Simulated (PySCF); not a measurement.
**Single-point calculation of CH$_{7}$B$_{2}$FSi**

- system: CH$_{7}$B$_{2}$FSi, SMILES BCB[SiH2]F
- method: RPA (PBE0)/6-311+G**, RKS (PySCF 2.14.0)

The geometry comes from this level: PBE0-D4/def2-TZVP.

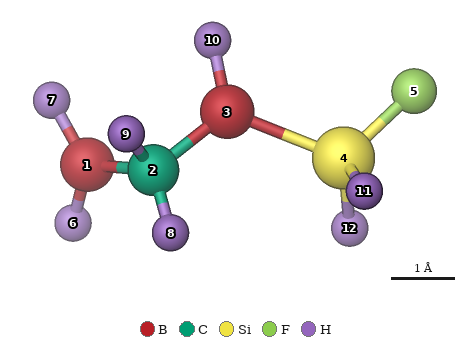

The structure as given in the input (ball-and-stick view, seen on its broad side; atoms are numbered from 1 in the order of the input).

Input file (calc.py):
```python
from pyscf import gto, dft
from pyscf.gw.rpa import RPA

system = gto.M(
    atom='geometry.xyz',
    basis='6-311+g**',
    charge=0,
    max_memory=1860,
    verbose=4,
)

ks = dft.RKS(system)
ks.xc = 'pbe0'
ks.grids.level = 4
ks.conv_tol = 1e-10
ks.kernel()
if not ks.converged:
    ks = ks.newton().run(ks.mo_coeff, ks.mo_occ)

rpa = RPA(ks, frozen=9)
rpa.kernel()
e_exx = ks.to_hf().energy_tot(ks.make_rdm1())
energy = e_exx + rpa.e_corr
print('Final energy', energy)
```

File geometry.xyz:
```
12

B     -0.096800     1.580400     1.453500
C      0.294300     0.130800     1.074300
B      0.540500     0.076900    -0.461800
Si    -0.419900    -1.308700    -1.552200
F     -0.070700    -1.264600    -3.120400
H     -1.195800     1.841100     1.848600
H      0.699900     2.462200     1.316500
H     -0.342600    -0.657200     1.476800
H      1.338400     0.021300     1.425400
H      1.303700     0.861800    -0.948600
H     -0.080300    -2.673800    -1.059300
H     -1.893800    -1.125500    -1.418800
```

Machine: 1 thread of Intel Xeon @ 2.50GHz (Skylake/Cascade Lake), 192 GiB of memory available, shared host.

Launched with:
```bash
OMP_NUM_THREADS=1 python calc.py
```

Output:
```
PySCF version 2.14.0

[INPUT] num. atoms = 12
[INPUT] num. electrons = 46
[INPUT] charge = 0
[INPUT] spin (= nelec alpha-beta = 2S) = 0
[INPUT] symmetry False subgroup None
[INPUT] Mole.unit = angstrom
[INPUT] Symbol           X                Y                Z      unit          X                Y                Z       unit  Magmom
[INPUT]  1 B     -0.096800000000   1.580400000000   1.453500000000 AA   -0.182925488858   2.986523167263   2.746716922055 Bohr   0.0
[INPUT]  2 C      0.294300000000   0.130800000000   1.074300000000 AA    0.556146398459   0.247176177093   2.030132775620 Bohr   0.0
[INPUT]  3 B      0.540500000000   0.076900000000  -0.461800000000 AA    1.021396970327   0.145319938979  -0.872675524324 Bohr   0.0
[INPUT]  4 Si    -0.419900000000  -1.308700000000  -1.552200000000 AA   -0.793495999705  -2.473084579218  -2.933232890550 Bohr   0.0
[INPUT]  5 F     -0.070700000000  -1.264600000000  -3.120400000000 AA   -0.133603637007  -2.389747657125  -5.896701399093 Bohr   0.0
[INPUT]  6 H     -1.195800000000   1.841100000000   1.848600000000 AA   -2.259734499755   3.479174767937   3.493347713871 Bohr   0.0
[INPUT]  7 H      0.699900000000   2.462200000000   1.316500000000 AA    1.322619314583   4.652883663904   2.487824442990 Bohr   0.0
[INPUT]  8 H     -0.342600000000  -0.657200000000   1.476800000000 AA   -0.647420170276  -1.241928009064   2.790747540758 Bohr   0.0
[INPUT]  9 H      1.338400000000   0.021300000000   1.425400000000 AA    2.529209445118   0.040251166453   2.693615617955 Bohr   0.0
[INPUT] 10 H      1.303700000000   0.861800000000  -0.948600000000 AA    2.463635948595   1.628565974150  -1.792594201762 Bohr   0.0
[INPUT] 11 H     -0.080300000000  -2.673800000000  -1.059300000000 AA   -0.151745007803  -5.052749711862  -2.001786883752 Bohr   0.0
[INPUT] 12 H     -1.893800000000  -1.125500000000  -1.418800000000 AA   -3.578763334701  -2.126886753198  -2.681143425533 Bohr   0.0

nuclear repulsion = 188.639089465009
number of shells = 82
number of NR pGTOs = 245
number of NR cGTOs = 160
basis = 6-311+g**
ecp = {}

******** <class 'pyscf.dft.rks.RKS'> ********
method = RKS
initial guess = minao
damping factor = 0
level_shift factor = 0
DIIS = <class 'pyscf.scf.diis.CDIIS'>
diis_start_cycle = 1
diis_space = 8
diis_damp = 0
SCF conv_tol = 1e-10
SCF conv_tol_grad = None
SCF max_cycles = 50
direct_scf = True
direct_scf_tol = 1e-13
XC library pyscf.dft.libxc version 7.0.0
    S. Lehtola, C. Steigemann, M. J.T. Oliveira, and M. A.L. Marques.,  SoftwareX 7, 1–5 (2018)
XC functionals = pbe0
radial grids:
    Treutler-Ahlrichs [JCP 102, 346 (1995); DOI:10.1063/1.469408] (M4) radial grids

becke partition: Becke, JCP 88, 2547 (1988); DOI:10.1063/1.454033
pruning grids: <function nwchem_prune>
grids dens level: 4
symmetrized grids: False
atomic radii adjust function: <function treutler_atomic_radii_adjust>
small_rho_cutoff = 0
Set gradient conv threshold to 1e-05
Initial guess from minao.
tot grids = 252528
init E= -481.132486536087
  HOMO = -0.306013558023439  LUMO = -0.138575462178867  gap/eV = 4.55622
cycle= 1 E= -481.004975677517  delta_E= 0.128  |g|= 0.606  |ddm|= 2.66
  HOMO = -0.263914703061617  LUMO = -0.0762118771000395  gap/eV = 5.10765
cycle= 2 E= -480.933533296925  delta_E= 0.0714  |g|= 0.925  |ddm|= 1.01
  HOMO = -0.294675307788181  LUMO = -0.084682503234014  gap/eV = 5.71420
cycle= 3 E= -481.070247641505  delta_E= -0.137  |g|= 0.0776  |ddm|= 0.615
  HOMO = -0.300234517650524  LUMO = -0.0911344874652758  gap/eV = 5.68990
cycle= 4 E= -481.071158456163  delta_E= -0.000911  |g|= 0.0346  |ddm|= 0.0751
  HOMO = -0.299150761751941  LUMO = -0.0890356784451824  gap/eV = 5.71752
cycle= 5 E= -481.071444498597  delta_E= -0.000286  |g|= 0.00458  |ddm|= 0.0293
  HOMO = -0.29922436124445  LUMO = -0.0889315751270333  gap/eV = 5.72236
cycle= 6 E= -481.071449422366  delta_E= -4.92e-06  |g|= 0.00109  |ddm|= 0.00492
  HOMO = -0.299251014798185  LUMO = -0.0890238671864088  gap/eV = 5.72057
cycle= 7 E= -481.071449742545  delta_E= -3.2e-07  |g|= 0.000181  |ddm|= 0.00132
  HOMO = -0.299218941847942  LUMO = -0.0889859092332512  gap/eV = 5.72073
cycle= 8 E= -481.071449753139  delta_E= -1.06e-08  |g|= 5.2e-05  |ddm|= 0.000265
  HOMO = -0.299228829766413  LUMO = -0.0889923521325902  gap/eV = 5.72083
cycle= 9 E= -481.071449753872  delta_E= -7.33e-10  |g|= 1.37e-05  |ddm|= 7.11e-05
  HOMO = -0.299227717801029  LUMO = -0.0889918158587548  gap/eV = 5.72081
cycle= 10 E= -481.071449753926  delta_E= -5.34e-11  |g|= 3.67e-06  |ddm|= 1.68e-05
  HOMO = -0.299227981910872  LUMO = -0.0889919691359671  gap/eV = 5.72081
```

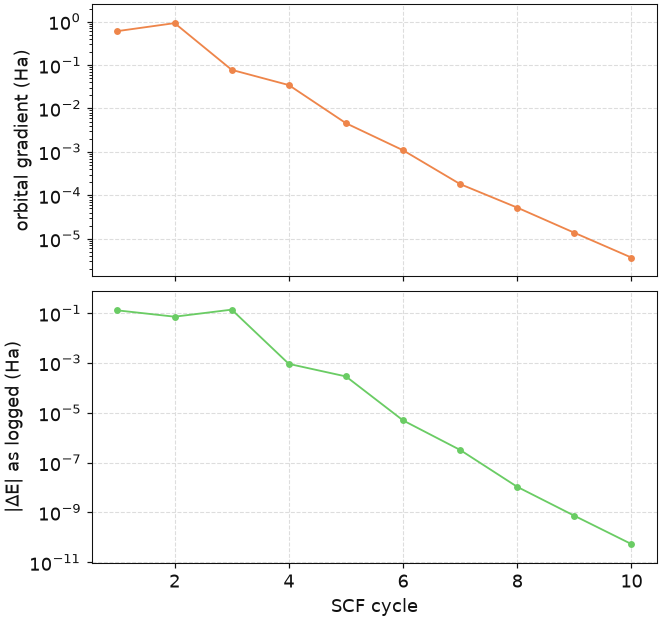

Convergence of the self-consistent field: orbital gradient and size of the energy change against the SCF cycle. The residual falls almost steadily, with no more than small rises.

```
Extra cycle  E= -481.071449753928  delta_E= -1.93e-12  |g|= 3.82e-06  |ddm|= 7.82e-06
converged SCF energy = -481.071449753928
Default auxbasis heavyaug-cc-pvtz-ri is used for C 6-311+g**
Default auxbasis heavyaug-cc-pvtz-ri is used for Si 6-311+g**
Default auxbasis heavyaug-cc-pvtz-ri is used for B 6-311+g**
Default auxbasis heavyaug-cc-pvtz-ri is used for H 6-311+g**
Default auxbasis heavyaug-cc-pvtz-ri is used for F 6-311+g**

******** <class 'pyscf.gw.rpa.RPA'> ********
method = RPA
nocc = 14  nmo = 151
frozen orbitals = 9
mem_avail = 1000.81  mem_blk = 0.21  auxlen = 781

******** <class 'pyscf.df.df.DF'> ********
auxbasis = auxmol.basis = {'C': 'heavyaug-cc-pvtz-ri', 'Si': 'heavyaug-cc-pvtz-ri', 'B': 'heavyaug-cc-pvtz-ri', 'H': 'heavyaug-cc-pvtz-ri', 'F': 'heavyaug-cc-pvtz-ri'}
Lowest orbital energy difference:  2.1024e-01
E(RPA) = -480.71180760813  E_corr = -0.984915976187489  E_hf = -479.726891631942
Final energy -480.71463010469745
```

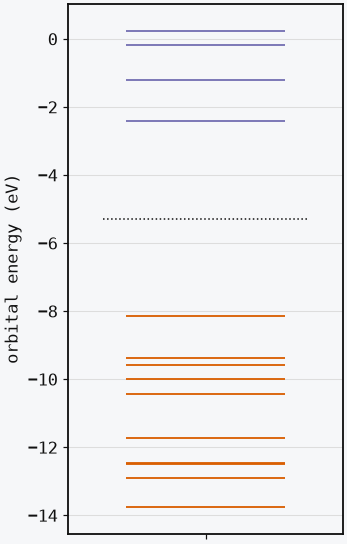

Orbital energies near the frontier (SCF reference); the dotted line parts filled from empty levels, and levels within 0.02 eV of each other stand side by side. Highest filled −8.14 eV, lowest empty −2.42 eV, 5.72 eV apart.

Key numbers:

```tsv
quantity	value
outcome	converged
total energy	−480.714630 hartree
SCF energy	−481.071450 hartree
correlation energy	−0.984916 hartree
basis functions	160
HOMO of the SCF reference	−8.14 eV
LUMO of the SCF reference	−2.42 eV
wall time	50 s
peak memory	1.2 GiB
```
